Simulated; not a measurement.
# The crystal structure of BN

BN (space group P6₃/mmc, No. 194), with a = 2.504 Å and c = 7.011 Å. This is the relaxed structure, by PBEsol.

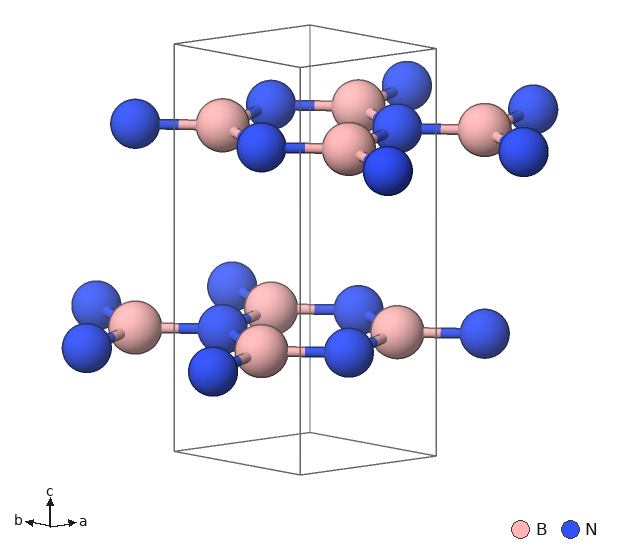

Thin lines mark the conventional cell. Atoms beyond the cell are drawn where they complete the neighbours of those inside.

## Read from the plot

1. By how many N atoms is B surrounded, and in which shape?
2. And seen from N: to which atoms is it bound?
3. Which formula do these two numbers give?

## Answers

1. Three N, in a flat triangle, 1.45 Å away.
2. To three B.
3. Each B has 3 bonds to N and each N has 3 to B, so there is 3/3 = 1 N for each B: BN.

Run time: 2.8 s on 8 threads of Arm Neoverse V2, shared host (cell relaxation, PBEsol, BN, 4 atoms, k-mesh 9×9×4, cutoff 420 eV).
